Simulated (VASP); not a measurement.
# Mg: structure and properties in VASP, part 5 of 5

Wanted: the relaxed cell of Mg and its properties. The start is a computed cell from the Materials Project.

VASP 6.6.1; vdW-DF-cx; plane waves and PAW (Mg).

Still holding for the runs below: The k-mesh is coarse for a metal.

So far. Step 13 (Volume scan with vdW-DF-cx, volume scale 1.04): The run ends at a pressure of -1.29 GPa.

### Step 14. Volume scan with vdW-DF-cx, volume scale 1.06

A prediction first. A parabola through the 6 pressures of evenly scaled cells so far, P = 0.02 -36.2 t +74 t² GPa with t = ln(V/V₁) and V₁ the volume at scale 1, gives -1.84 GPa at t = +0.0583.

The input, INCAR:

```
SYSTEM = Mg
PREC = Accurate
ENCUT = 400
EDIFF = 1E-06
NELM = 100
ISMEAR = -1
SIGMA = 0.05
LREAL = .FALSE.
ALGO = Normal
GGA = CX
AGGAC = 0
LUSE_VDW = .TRUE.
LASPH = .TRUE.
NBANDS = 10
LORBIT = 11
LWAVE = .FALSE.
LCHARG = .FALSE.
KPAR = 2
ISIF = 2
```

The input, POSCAR:

```
Mg
1.0
    3.2060378096      0.0000000000      0.0000000000
   -1.6030189047      2.7765101886      0.0000000000
    0.0000000000      0.0000000000     10.9663680209
Mg
4
Direct
    0.6666666667      0.3333333333      0.7500000000
    0.0000000000      0.0000000000      0.5000000000
    0.3333333333      0.6666666667      0.2500000000
    0.0000000000      0.0000000000      0.0000000000
```

The input, KPOINTS:

```
Automatic mesh
0
Gamma
7 7 2
0 0 0
```

The projector-augmented-wave data sets are Mg (PBE family, release 64).

Launch:

```bash
mpirun -np 2 vasp_std
```

What it wrote:

```text
[... set-up lines as in an earlier step ...]
 entering main loop
       N       E                     dE             d eps       ncg     rms          rms(c)
DAV:   1     0.716962443563E+01    0.71696E+01   -0.22673E+03   320   0.457E+02
DAV:   2    -0.463497237909E+00   -0.76331E+01   -0.73638E+01   420   0.477E+01
DAV:   3    -0.649781649004E+00   -0.18628E+00   -0.18431E+00   440   0.642E+00
DAV:   4    -0.650884463337E+00   -0.11028E-02   -0.11018E-02   412   0.458E-01
[...]
DAV:   8    -0.687591052707E+00   -0.18453E-04   -0.82524E-05   416   0.626E-02    0.828E-03
DAV:   9    -0.687594627690E+00   -0.35750E-05   -0.25190E-06   392   0.118E-02    0.184E-03
DAV:  10    -0.687594790282E+00   -0.16259E-06   -0.22555E-07   206   0.290E-03
   1 F= -.68759479E+00 E0= -.68087154E+00  d E =-.134465E-01
```

Elapsed: 36 s, on 2 MPI ranks of Intel Xeon Platinum 8488C (Sapphire Rapids), shared host; peak memory 0.83 GiB; 69 s of CPU time.

Parts of OUTCAR (step 14):

```text
  Total       -1.1832126     -1.1832126     -1.0182695     -0.0000000      0.0000000      0.0000000
  in kB      -19.4197052    -19.4197052    -16.7125453     -0.0000000      0.0000000      0.0000000
  external PRESSURE =     -18.5173186 kB  Pullay stress =       0.0000000 kB

 POSITION                                       TOTAL-FORCE (eV/Angst)
 -----------------------------------------------------------------------------------
      1.60302      0.92550      8.22478        -0.000000      0.000000      0.000000
      0.00000      0.00000      5.48318        -0.000000      0.000000     -0.000000
     -0.00000      1.85101      2.74159         0.000000     -0.000000     -0.000000
      0.00000      0.00000      0.00000         0.000000      0.000000     -0.000000
 -----------------------------------------------------------------------------------
    total drift:                               -0.000000     -0.000000      0.000000

  FREE ENERGIE OF THE ION-ELECTRON SYSTEM (eV)
  ---------------------------------------------------
  free  energy   TOTEN  =        -0.6875947903 eV

  energy  without entropy=       -0.6741482993  energy(sigma->0) =       -0.68087154

[... 1 part as in an earlier step ...]

[... 2 further parts left out ...]
[key lines of the parts left out:]
E-fermi :   2.3015
```

The pressure falls from -1.29 to -1.85 GPa. The parabola predicted -1.84 GPa, +0.01 GPa off.

### Step 15. Comparing the runs

Times are for 2 MPI ranks of Intel Xeon Platinum 8488C (Sapphire Rapids), shared host. The series side by side:

```
no.  volume scale  energy above the lowest point (meV/atom)  pressure (GPa)  time  memory (GiB)
  1          0.94                                     10.56           2.548  21 s          0.68
  2          0.96                                      4.58           1.622  37 s          0.67
  3          0.98                                      1.14          0.7831  30 s          0.68
  4             1                                         0         0.02343  35 s          0.81
  5          1.02                                      0.94         -0.6646  35 s          0.83
  6          1.04                                      3.76          -1.287  36 s          0.83
  7          1.06                                      8.29          -1.852  36 s          0.83
```

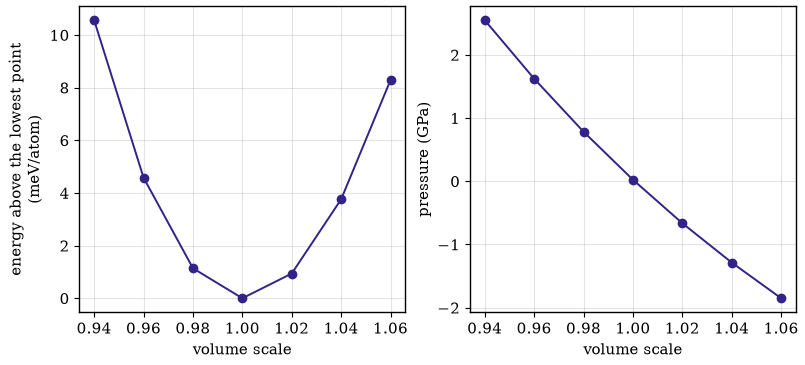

The series as plots.

### Step 16. Fit for vdW-DF-cx

This step: Birch-Murnaghan fit, vdW-DF-cx; plane waves and PAW (VASP 6.6.1).

No new run; the numbers come from the runs before.

This step gave:

```yaml
pressure_derivative_of_the_bulk_modulus: 3.968
r_m_s_error_of_the_fit: 1.91e-7 eV/atom
minimum_inside_the_sampled_range: yes
bulk_modulus: 36.06 GPa
equilibrium_volume_of_the_fit: 23.04 Å³/atom
```

Table of energy above the fitted minimum by volume:

```
volume (Å³/atom)  energy above the fitted minimum (eV/atom)
           21.64                                     0.0106
           22.10                                    0.00458
           22.56                                    0.00114
           23.02                                     9.3e-7
           23.48                                     9.4e-4
           23.94                                    0.00376
           24.40                                    0.00829
```

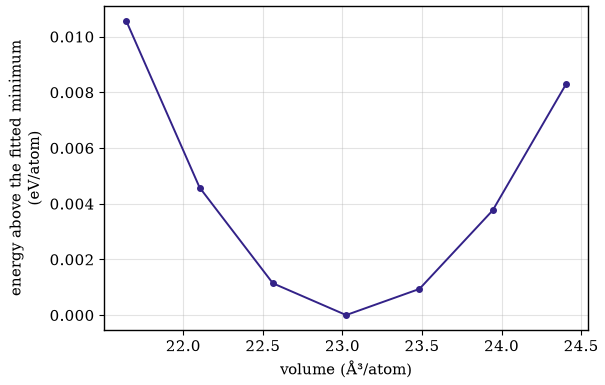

Energy above the fitted minimum against volume.

The fitted volume lies +0.06 % from the relaxed one.

### Step 17. Outcome

| Quantity | Value |
| --- | --- |
| relaxed volume | 23.02 Å³/atom |
| relaxed conventional cell a, b, c | 3.144, 3.144, 10.755 Å; angles 90.0, 90.0, 120.0° |
| space group after relaxing, within 0.02 Å | P6_3/mmc (No. 194) |
| band gap | none, a metal |
| DOS at the Fermi level | 1.63 states/eV/cell |
| highest zone-centre mode | 228 cm⁻¹ |
| bulk modulus from the fit | 36.1 GPa |
| volume from the fit | 23.0 Å³/atom |

What this shows: With vdW-DF-cx, Mg relaxes to 23.02 Å³/atom in space group P6_3/mmc (held by the symmetry of the run), comes out as a metal and has a bulk modulus of 36.1 GPa at fixed shape and positions, an upper bound. Bands along the symmetry lines (vdW-DF-cx): Of the bands kept, 4 cross the Fermi level on this path. Zone-centre phonons (vdW-DF-cx): The highest mode in this list at Γ lies at 227.7 cm⁻¹. The k-sampling is coarse for a metal, so the Fermi level, pressures and the shape of the cell carry errors. Modes at Γ alone can't show that the crystal is stable at other wave vectors. No search among competing phases was made. All values are for a static lattice at zero temperature.

[Lines on the potential files, build, host, timing and source positions are cut from VASP's logs without a mark.]

[Logs are printed without paths, hosts, clocks, repeated set-up lines and the standing remarks that a program may print on its own settings, such as how far it seeks lower states.]

[Hosts, paths, dates, database ids (printed as entryN), source tags and the programs' standing remarks are cut or masked in the printed files.]

[A measured line is paired with the nearest computed mode of its activity, which favours agreement.]

[In band tables of VASP the shares of atoms and orbitals are scaled to a sum of 1 inside the atoms' spheres.]
